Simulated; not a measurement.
# KCdF3: a jump into a vacancy on the F sites

Aim: for KCdF3, find the energy that an atom of F needs to jump into a neighbouring vacancy.

Program: an electronic-structure code. Level of theory: DFT PBE, scalar-relativistic, plane waves, PAW. These are calculated values, not measurements.

3 further runs of the same task are left out: 3 set aside as unsound or not needed.

### Step 1. The structure to begin with

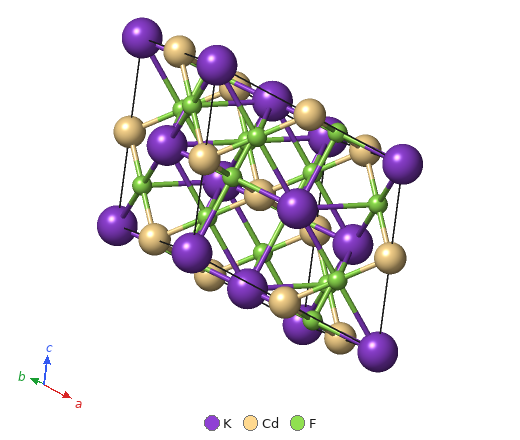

Start, viewed slightly off an axis; potassium purple, cadmium orange, fluorine green. Atoms on the faces are drawn again on the opposite ones.

The input asks for a charge of +1 e on the cell.

Structure file:

```cif
data_structure
_symmetry_space_group_name_H-M 'P 1'
_symmetry_Int_Tables_number 1
_cell_length_a 7.7234
_cell_length_b 7.7234
_cell_length_c 7.7234
_cell_angle_alpha 109.471
_cell_angle_beta 109.471
_cell_angle_gamma 109.471
_cell_volume 354.66
loop_
_atom_site_label
_atom_site_type_symbol
_atom_site_fract_x
_atom_site_fract_y
_atom_site_fract_z
_atom_site_occupancy
K1 K 0.00000 0.50000 0.50000 1
K2 K 0.50000 0.00000 0.50000 1
K3 K 0.50000 0.50000 0.00000 1
K4 K 0.00000 0.00000 0.00000 1
Cd1 Cd 0.50000 0.50000 0.50000 1
Cd2 Cd 0.00000 0.00000 0.50000 1
Cd3 Cd 0.00000 0.50000 0.00000 1
Cd4 Cd 0.50000 0.00000 0.00000 1
F1 F 0.00000 0.75000 0.25000 1
F2 F 0.00000 0.25000 0.75000 1
F3 F 0.50000 0.75000 0.75000 1
F4 F 0.75000 0.50000 0.75000 1
F5 F 0.25000 0.00000 0.75000 1
F6 F 0.25000 0.50000 0.25000 1
F7 F 0.75000 0.00000 0.25000 1
F8 F 0.75000 0.75000 0.50000 1
F9 F 0.25000 0.25000 0.50000 1
F10 F 0.25000 0.75000 0.00000 1
F11 F 0.75000 0.25000 0.00000 1
```

It goes back to an entry of the Materials Project, which need not be the stable form.

It is built from the cell relaxed beforehand with the same method (17.73 Å³/atom).

### Step 2. The vacancy and the jump

The supercell lacks one F atom, at fractional position (0.500, 0.250, 0.250), and holds 19 atoms and a charge of +1 e on a uniform background. Atom 12 (F), 3.15 Å away, is to jump into the empty site. The cell is fixed.

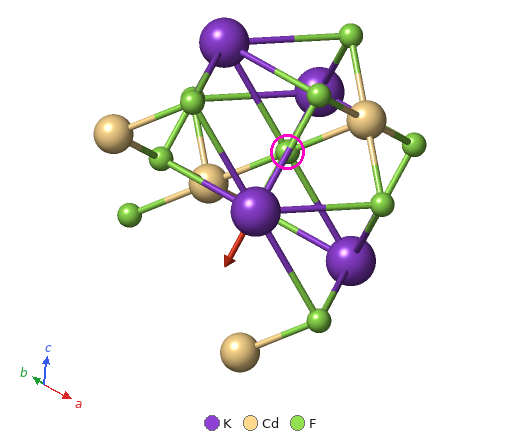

The start: atom 12 is ringed, and the arrow points to the vacancy. Each atom of the cell is drawn once, at one copy chosen for all pictures, so bonds across the cell's faces may be missing.

### Step 3. Relaxing around the vacancy

Input file input.yaml:

```yaml
crystal:
  lattice:
    - [-4.4591227935, 4.4591227935, 4.4591227935]
    - [4.4591227935, -4.4591227935, 4.4591227935]
    - [4.4591227935, 4.4591227935, -4.4591227935]
  atoms:
    - { symbol: K, position: [0.0, 0.5, 0.5] }
    - { symbol: K, position: [0.5, 0.0, 0.5] }
    - { symbol: K, position: [0.5, 0.5, 0.0] }
    - { symbol: K, position: [0.0, 0.0, 0.0] }
    - { symbol: Cd, position: [0.5, 0.5, 0.5] }
    - { symbol: Cd, position: [0.0, 0.0, 0.5] }
    - { symbol: Cd, position: [0.0, 0.5, 0.0] }
    - { symbol: Cd, position: [0.5, 0.0, 0.0] }
    - { symbol: F, position: [0.0, 0.75, 0.25] }
    - { symbol: F, position: [0.0, 0.25, 0.75] }
    - { symbol: F, position: [0.5, 0.75, 0.75] }
    - { symbol: F, position: [0.75, 0.5, 0.75] }
    - { symbol: F, position: [0.25, 0.0, 0.75] }
    - { symbol: F, position: [0.25, 0.5, 0.25] }
    - { symbol: F, position: [0.75, 0.0, 0.25] }
    - { symbol: F, position: [0.75, 0.75, 0.5] }
    - { symbol: F, position: [0.25, 0.25, 0.5] }
    - { symbol: F, position: [0.25, 0.75, 0.0] }
    - { symbol: F, position: [0.75, 0.25, 0.0] }
total_charge: 1
basis:
  ecutwfc: 420
kpoints:
  mp_grid: { grid: [4, 4, 4] }
hamiltonian:
  xc: pbe
scf:
  occupations: { method: gaussian, width: 0.05 }
output:
  forces: true
  stress: true
  eigenvalues: true
relax:
  adjacent_minimum: "off"
  f_tol: 0.02
  max_steps: 50
```

Launch:

```bash
> dft run input.yaml --threads 4 --pin off --max-ram 9216MiB --backend cpu --events-out ev --progress --plain --runs-dir out
```

Log, shortened:

```text
Warning: output.stress: scf.convergence.dr2_threshold = 1e-7 eV (the SCF's general default) is looser than the 1.9e-9 eV advised for a printed stress (1e-10 eV for each atom of the cell: 19). What an SCF threshold leaves in a stress goes as its square root, and in the free energy as the [...]
Warning: RAYON_NUM_THREADS=4 ignored (pool sized by the plan → 4); use --threads N
[...]
Pseudopotentials: kind: paw
Pseudopotential: K, paw, valence charge 9, recommended cutoff 420 eV (normal), K.paw
Pseudopotential: Cd, paw, valence charge 20, recommended cutoff 420 eV (normal), Cd.paw
Pseudopotential: F, paw, valence charge 7, recommended cutoff 420 eV (normal), F.paw
Functional definition: PBE
[...]
Crystal: 19 atoms, lattice volume = 354.657 Å³
[...]
    - { symbol: Cd, position: [0.5, -0.005171332583383481, -0.005171332583383481] }
    - { symbol: F, position: [0.0, 0.75, 0.25000000000000006] }
    - { symbol: F, position: [0.0, 0.25000000000000006, 0.75] }
    - { symbol: F, position: [0.49999999999999994, 0.7499999999999998, 0.7499999999999999] }
    - { symbol: F, position: [0.7441984896828289, 0.46412217833463754, 0.7083206680174665] }
    - { symbol: F, position: [0.2558015103171711, 0.03587782166536235, 0.7916793319825333] }
    - { symbol: F, position: [0.25580151031717097, 0.46412217833463754, 0.21992368865180864] }
    - { symbol: F, position: [0.7441984896828289, 0.03587782166536241, 0.28007631134819144] }
    - { symbol: F, position: [0.7441984896828289, 0.7083206680174665, 0.4641221783346376] }
    - { symbol: F, position: [0.255801510317171, 0.21992368865180864, 0.4641221783346376] }
    - { symbol: F, position: [0.2558015103171711, 0.7916793319825333, 0.03587782166536235] }
    - { symbol: F, position: [0.7441984896828289, 0.28007631134819144, 0.03587782166536241] }
```

Wall time 1.8 min (4 threads of Arm Neoverse V1, shared host); peak memory 1.3 GiB.

The steps of the relaxation:

```csv
step,E - E(step 1) (eV/cell),largest force component (eV/Å)
1,0.0000,0.9861
2,-0.3824,0.2427
3,-0.4142,0.0724
4,-0.4636,0.2376
5,-0.4961,0.1525
6,-0.5114,0.0605
7,-0.5281,0.0345
8,-0.5300,0.0220
9,-0.5303,0.0015
```

Step 1 is the start.

### Step 4. The atom set half-way, relaxed in that symmetry

input.yaml, as its differences from that of step 3:

```diff
@@ -17,3 +17,3 @@
     - { symbol: F, position: [0.5, 0.75, 0.75] }
-    - { symbol: F, position: [0.75, 0.5, 0.75] }
+    - { symbol: F, position: [0.625, 0.375, 0.5] }
     - { symbol: F, position: [0.25, 0.0, 0.75] }
@@ -38,2 +38,6 @@
   eigenvalues: true
+  write_density: true
+  write_potential: true
+  elf: true
+  volumetric_format: npy
 relax:
@@ -41,2 +45,3 @@
   f_tol: 0.02
-  max_steps: 50
+  max_steps: 60
+  escape_saddle: false
```

Launch:

```bash
> dft run input.yaml --threads 4 --pin off --max-ram 9216MiB --backend cpu --events-out ev --progress --plain --runs-dir out
```

Log:

```text
Warning: output.stress: scf.convergence.dr2_threshold = 1e-7 eV (the SCF's general default) is looser than the 1.9e-9 eV advised for a printed stress (1e-10 eV for each atom of the cell: 19). What an SCF threshold leaves in a stress goes as its square root, and in the free energy as the threshold itself, and one threshold admits the most on a small cell: of the crystals measured, under no hybrid functional and no lock of the moments, on runs that ended without the residual-converged pass, on stresses that held no estimate of that error, the worst erred by over 100 MPa in a component at 1e-7 eV an atom and by under 5 at 1e-10. Every solve of this run answers to scf.convergence.dr2_threshold, and the tensor of one is reported: a single SCF on the reported geometry and on this run's grids (its basis.xc_grid and basis.ecutrho_ratio typed), with scf.convergence.dr2_threshold at 1.9e-9 eV or tighter, prints it and tightens no other solve. Else set scf.convergence.dr2_threshold to 1.9e-9 eV or tighter. The threshold is an SCF's pass mark: one that does not reach it within its budget of iterations ends unconverged, or closes short of it on a stop that the run arms, and scf.convergence.dr2_threshold's page says what that costs each kind of run
Warning: RAYON_NUM_THREADS=4 ignored (pool sized by the plan → 4); use --threads N
Engine: dft, aarch64-unknown-linux-gnu
Pseudopotentials: kind: paw
Pseudopotential: K, paw, valence charge 9, recommended cutoff 420 eV (normal), K.paw
Pseudopotential: Cd, paw, valence charge 20, recommended cutoff 420 eV (normal), Cd.paw
Pseudopotential: F, paw, valence charge 7, recommended cutoff 420 eV (normal), F.paw
Functional definition: PBE
  parameter kappa = 0.804
  parameter beta = 0.06672455060314922
  exchange = pbe_x(kappa = kappa, mu = beta*pi^2/3)
  correlation = pbe_c(beta = beta)
Crystal: 19 atoms, lattice volume = 354.657 Å³
Basis set: ecut = 420 eV, 6963 PW (Γ), exchange–correlation on 108×108×108 points (8 copies of the dense FFT grid, shifted against one another)
Bands: 116, of which v1, the nominal top of the filled ones, is band 96 counted from 1 (95 counted from 0)
Symmetry: 4 space group operations
Space group: Fmm2 (ITA 42), of the structure as read, at distance tolerance 7.1e-5 Å
k-points: 18 of 64 (time reversal used)
Non-local potential: K, projectors of the file, l = 0: 3, l = 1: 2, l = 2: 2
Non-local potential: Cd, projectors of the file, l = 0: 3, l = 1: 2, l = 2: 2, l = 3: 1
Non-local potential: F, projectors of the file, l = 0: 2, l = 1: 2, l = 2: 1
PAW form: soft (Blöchl's): semilocal exchange-correlation on the pseudo side does not see the compensation charge
PAW one-centre angular grid: K, 110 points (default); XC on 64 Gauss nodes
PAW one-centre angular grid: Cd, 590 points (default); XC on 64 Gauss nodes
PAW one-centre angular grid: F, 110 points (default); XC on 64 Gauss nodes
Initial density: superposition of atomic densities (neutral atoms scaled as one to the charged cell's electrons: chi_scale 0, normalization atom), corrected by the library's trained network
Initial wavefunctions: pseudopotential atomic-orbital guess
Functional: x = pbe(κ = 0.804, μ = 0.2195149727645171), c = pbe(β = 0.06672455060314922)
SCF iter   1: F=—  HF=-48076.453594 eV  |F-HF|=—  |Δ(HF+E_count)|=         —  Δρ=2.10e-2  dr2=1.38e0  ethr=1.77e-3  ⟨swp⟩=6.0  Hψ=7914  notcnv=0  defer=109
preconditioner: auto → Resta (q_TF=auto, 2.463 Å⁻¹)  ε∞=3.3  [insulator: Δε(μ)=2.427 eV  Ē_g=16.362 eV  σ=0.050 eV  W_gap=1.00  n_scr=86 (ndim 8)  ℏωp=24.9 eV  f_vac=0.192  D(μ)=0.00/eV (n_scr^D=0)  ε∞_Penn≈3.3]
SCF iter   2: F=—  HF=-48075.997307 eV  |F-HF|=—  |Δ(HF+E_count)|=   4.56e-1  Δρ=4.51e-3  dr2=1.23e-1  ethr=7.17e-4  ⟨swp⟩=2.0  Hψ=3455  notcnv=0  defer=271
SCF iter   3: F=—  HF=-48075.973883 eV  |F-HF|=—  |Δ(HF+E_count)|=   2.34e-2  Δρ=2.21e-3  dr2=3.39e-2  ethr=6.41e-5  ⟨swp⟩=2.0  Hψ=2860  notcnv=0  defer=271
SCF iter   4: F=—  HF=-48075.973212 eV  |F-HF|=—  |Δ(HF+E_count)|=   6.72e-4  Δρ=1.40e-3  dr2=7.23e-3  ethr=1.76e-5  ⟨swp⟩=2.8  Hψ=3975  notcnv=0  defer=271
SCF iter   5: F=—  HF=-48075.974256 eV  |F-HF|=—  |Δ(HF+E_count)|=   1.04e-3  Δρ=3.49e-4  dr2=6.33e-4  ethr=3.76e-6  ⟨swp⟩=2.1  Hψ=3033  notcnv=0  defer=271
SCF iter   6: F=—  HF=-48075.974920 eV  |F-HF|=—  |Δ(HF+E_count)|=   6.64e-4  Δρ=2.69e-4  dr2=1.71e-4  ethr=3.30e-7  ⟨swp⟩=2.0  Hψ=3240  notcnv=0  defer=271
SCF iter   7: F=—  HF=-48075.974928 eV  |F-HF|=—  |Δ(HF+E_count)|=   8.22e-6  Δρ=7.88e-5  dr2=1.71e-5  ethr=8.90e-8  ⟨swp⟩=2.0  Hψ=3185  notcnv=0  defer=271
SCF iter   8: F=-48075.974942 eV  HF=-48075.974942 eV  |F-HF|=6.49e-7  |Δ(HF+E_count)|=   1.38e-5  Δρ=2.44e-5  dr2=1.85e-6  ethr=5.21e-9  ⟨swp⟩=17.9  Hψ=20287  notcnv=0
SCF 1 converged in 8 iterations: F = -48075.974942 eV  dr2 = 1.85e-6
relax step   1: F+E_penalty+E_count = -48075.97494217 eV  Δ(F+E_penalty+E_count) = +0.000e0 eV  max|allowed force component| = 1.678e1 eV/Å  Δτ_max = 0.0000 Å  (8 SCF iters, dr2 threshold 1.00e-5 eV, accepted)
[... from here on, the SCF cycles and remarks between the steps are left out ...]
relax step   2: F+E_penalty+E_count = -48079.43671594 eV  Δ(F+E_penalty+E_count) = -3.462e0 eV  max|allowed force component| = 4.364e0 eV/Å  Δτ_max = 0.1943 Å  (6 SCF iters, dr2 threshold 1.00e-4 eV, accepted)
relax step   3: F+E_penalty+E_count = -48080.12391453 eV  Δ(F+E_penalty+E_count) = -6.872e-1 eV  max|allowed force component| = 1.513e0 eV/Å  Δτ_max = 0.1942 Å  (7 SCF iters, dr2 threshold 1.00e-4 eV, accepted)
relax step   4: F+E_penalty+E_count = -48080.28436549 eV  Δ(F+E_penalty+E_count) = -1.605e-1 eV  max|allowed force component| = 3.449e-1 eV/Å  Δτ_max = 0.1175 Å  (6 SCF iters, dr2 threshold 1.00e-4 eV, accepted)
relax step   5: F+E_penalty+E_count = -48080.30780007 eV  Δ(F+E_penalty+E_count) = -2.343e-2 eV  max|allowed force component| = 1.068e-1 eV/Å  Δτ_max = 0.0725 Å  (7 SCF iters, dr2 threshold 7.44e-6 eV, accepted)
relax step   6: F+E_penalty+E_count = -48080.31125735 eV  Δ(F+E_penalty+E_count) = -3.457e-3 eV  max|allowed force component| = 6.925e-2 eV/Å  Δτ_max = 0.0605 Å  (7 SCF iters, dr2 threshold 7.13e-7 eV, accepted)
relax step   7: F+E_penalty+E_count = -48080.30949227 eV  Δ(F+E_penalty+E_count) = +1.765e-3 eV  max|allowed force component| = 1.220e-1 eV/Å  Δτ_max = 0.1239 Å  (8 SCF iters, dr2 threshold 4.60e-7 eV, rejected (line search))
relax step   8: F+E_penalty+E_count = -48080.31759323 eV  Δ(F+E_penalty+E_count) = -6.336e-3 eV  max|allowed force component| = 2.270e-2 eV/Å  Δτ_max = 0.0619 Å  (8 SCF iters, accepted)
relax step   9: F+E_penalty+E_count = -48080.31839224 eV  Δ(F+E_penalty+E_count) = -7.990e-4 eV  max|allowed force component| = 2.089e-3 eV/Å  Δτ_max = 0.0226 Å  (8 SCF iters, accepted)
SCF converged after 8 iterations
Free energy (F): -48080.318392 eV
Harris-Foulkes:  -48080.318392 eV  (|F-HF|=1.71e-8)
Internal energy: -48080.318392 eV  (E = F + TS)
E sigma→0 (E₀):  -48080.318392 eV
Fermi energy:    4.324677 eV
--- Per-component energies (eV) ---
  E_band       = -2905.446721
  E_kinetic    = 5292.676238
  E_local      = -25970.391930  (includes V_loc(G=0)·N_el)
  E_nonlocal   = 1002.389463
  E_hartree    = 11221.958375
  E_xc         = -2115.174212
  E_vxc        = -2656.913268  (∫ρ·V_xc dr)
  E_paw        = -21674.474510  (= ΣΔE_a)
  E_vpaw       = -3017.144870  (= ΣTr[D̂ρ^β])
  E_aug_tail   = 0.022552  (compensation charges beyond the density's cutoff)
  E_ewald      = -15837.324368
  E_smearing   = -0.000000  (= −TS)
  E_closure    = -0.000000  (closes the sum)
  E_deformation_potential = 11.835921  (in the stress; not in F)
  Σ components = -48080.318392   (vs F -48080.318392, Δ=0.00e0)
--- Forces (eV/Å), atoms counted from 1 ---
  atom   1  K     -0.00136063     0.00136063    -0.00208949
  atom   2  K     -0.00136063     0.00136063     0.00208949
  atom   3  K      0.00096974    -0.00096974     0.00000000
  atom   4  K      0.00096974    -0.00096974     0.00000000
  atom   5  Cd    -0.00027921     0.00027921     0.00000000
  atom   6  Cd     0.00098321    -0.00098321     0.00000000
  atom   7  Cd    -0.00059135     0.00040285     0.00000000
  atom   8  Cd    -0.00040285     0.00059135     0.00000000
  atom   9  F      0.00003979    -0.00143792     0.00000000
  atom  10  F     -0.00053526    -0.00127071    -0.00000000
  atom  11  F      0.00051337     0.00038045    -0.00000000
  atom  12  F      0.00056381    -0.00056381     0.00000000
  atom  13  F      0.00143792    -0.00003979     0.00000000
  atom  14  F     -0.00038045    -0.00051337     0.00000000
  atom  15  F      0.00127071     0.00053526     0.00000000
  atom  16  F     -0.00054664     0.00054664     0.00096278
  atom  17  F     -0.00054664     0.00054664    -0.00096278
  atom  18  F     -0.00039314     0.00039314     0.00000000
  atom  19  F     -0.00039314     0.00039314     0.00000000
  max |Σ_I F_I| component: 4.16e-5 eV/Å
--- Stress (GPa, compression-positive) ---
        0.427397      -0.673279       0.000000
       -0.673279       0.427397      -0.000000
        0.000000       0.000000       0.408767
  P = ⅓ Tr σ = 0.4212 GPa (4.212 kbar)
--- Band table (eV; the first three rows and the last of 18) ---
  k-point 0: bands = ["-96.2863", "-96.2863", "-96.1016", "-95.9606", "-57.4784", "-57.4784", "-57.3589", "-57.3588", "-57.3375", "-57.3375", "-57.2864", "-57.1743", "-57.1718", "-57.1017", "-57.0527", "-57.0493", "-24.1249", "-24.1205", "-23.8673", "-23.8598", "-17.5921", "-17.5511", "-17.4152", "-17.3120", "-17.3040", "-17.2617", "-17.2212", "-17.2026", "-17.1426", "-17.1331", "-16.9627", "-7.6653", "-7.6398", "-7.6226", "-7.6174", "-7.5808", "-7.5591", "-7.3917", "-7.3900", "-7.3797", "-7.3596", "-7.3445", "-7.3135", "-3.2399", "-3.1448", "-3.0841", "-2.8203", "-2.6693", "-2.6163", "-2.5084", "-2.5003", "-2.4764", "-2.3833", "-2.3825", "-2.3671", "-2.3414", "-2.2910", "-2.2753", "-2.0954", "-2.0697", "-2.0412", "-1.9829", "-1.8390", "-0.2787", "-0.2397", "0.1087", "0.1317", "0.2732", "0.3748", "0.4706", "0.9071", "1.1816", "1.1938", "1.2864", "1.3022", "1.3118", "1.3566", "1.4214", "1.4306", "1.4353", "1.5688", "1.5946", "1.6031", "1.6468", "1.6474", "1.6752", "1.6808", "1.7715", "1.8510", "1.8569", "1.9412", "1.9698", "2.0034", "2.1286", "2.7745", "2.9070", "5.7423", "8.9344", "8.9753", "9.4327", "10.1898", "10.5399", "11.2454", "11.2747", "11.3804", "11.7764", "11.8388", "11.9553", "12.0380", "12.2079", "12.2129", "12.9111", "13.3322", "13.5648", "13.6802", "13.7004"]
[... 3 lines left out ...]
--- Relaxed structure (9 steps of the walk, 8 accepted, 0 SCFs on fresh bases) ---
  F+E_penalty+E_count = -48080.31839224 eV   max|allowed force component| = 2.089e-3 eV/Å
  atoms:
    - { symbol: K, position: [0.012681026734659076, 0.4691138960085957, 0.5000000000000001] }
    - { symbol: K, position: [0.5308861039914043, -0.012681026734659078, 0.49999999999999983] }
    - { symbol: K, position: [0.49291454175281907, 0.5070854582471809, 0.0] }
    - { symbol: K, position: [-0.007085458247180925, 0.007085458247180927, 1.734723475976807e-18] }
    - { symbol: Cd, position: [0.49751107581733456, 0.5024889241826654, 0.5] }
    - { symbol: Cd, position: [0.0024613171597438477, -0.00246131715974382, 0.5] }
    - { symbol: Cd, position: [0.002864647719298591, 0.5013805641576892, 0.004245211876987703] }
    - { symbol: Cd, position: [0.4986194358423109, -0.0028646477192986186, -0.004245211876987731] }
    - { symbol: F, position: [-0.0383504481105833, 0.7441328036392796, 0.2057823555286964] }
    - { symbol: F, position: [-0.005319641180482004, 0.2565547136596858, 0.7512350724792036] }
    - { symbol: F, position: [0.5195333451501204, 0.747597840732519, 0.7671311858826395] }
    - { symbol: F, position: [0.663982531207735, 0.33601746879226513, 0.5] }
    - { symbol: F, position: [0.2558671963607205, 0.0383504481105833, 0.7942176444713036] }
    - { symbol: F, position: [0.25240215926748066, 0.4804666548498795, 0.23286881411736032] }
    - { symbol: F, position: [0.7434452863403143, 0.005319641180482004, 0.24876492752079632] }
    - { symbol: F, position: [0.74375324477074, 0.7584920298108515, 0.5] }
    - { symbol: F, position: [0.24150797018914852, 0.2562467552292599, 0.5] }
    - { symbol: F, position: [0.23366283261720838, 0.7663371673827917, 0.0] }
    - { symbol: F, position: [0.7336628326172083, 0.2663371673827917, 0.0] }
```

Run time: 4.3 min. Hardware: 4 threads of Arm Neoverse V1, shared host; peak memory 1.4 GiB.

The steps of the relaxation:

| step | energy from step 1 (eV/cell) | largest force component (eV/Å) |
| --- | --- | --- |
| 1 | 0.0000 | 16.7757 |
| 2 | -3.4618 | 4.3645 |
| 3 | -4.1490 | 1.5134 |
| 4 | -4.3094 | 0.3449 |
| 5 | -4.3329 | 0.1068 |
| 6 | -4.3363 | 0.0692 |
| 7 | -4.3345 | 0.1220 |
| 8 | -4.3427 | 0.0227 |
| 9 | -4.3435 | 0.0021 |

Step 1 is the start. Step 7 was tried and not accepted.

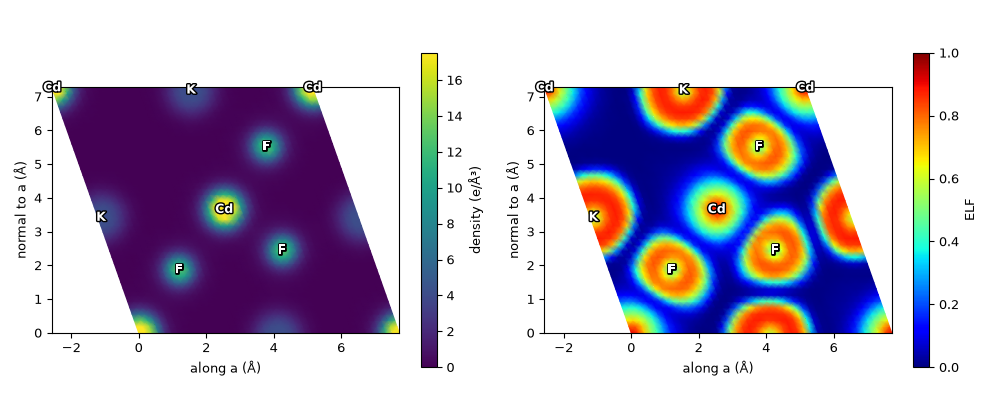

Density (left) and ELF (right) in a lattice plane of the grid's cell (edges 7.72 and 7.72 Å, at 0.500 of the third edge), which holds K and Cd and F. Only atoms in the plane are labelled; the density scale stops at 17.52 e/Å³. Both are smooth fields of the valence electrons: close to the nuclei they are not physical.

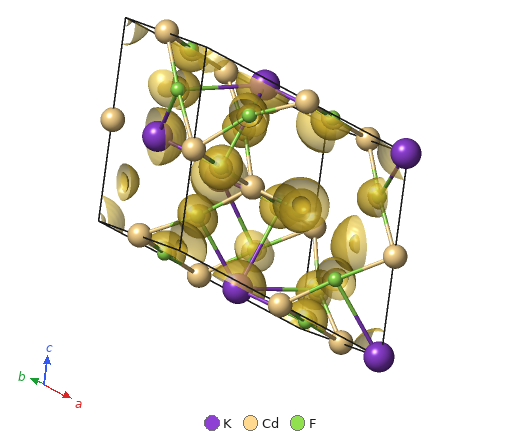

Surface of ELF = 0.77, drawn in one cell.

Outside the cores ELF peaks at 0.83 in the shell around F, 0.6 Å from F.

(Part 1 of 4 ends here.)
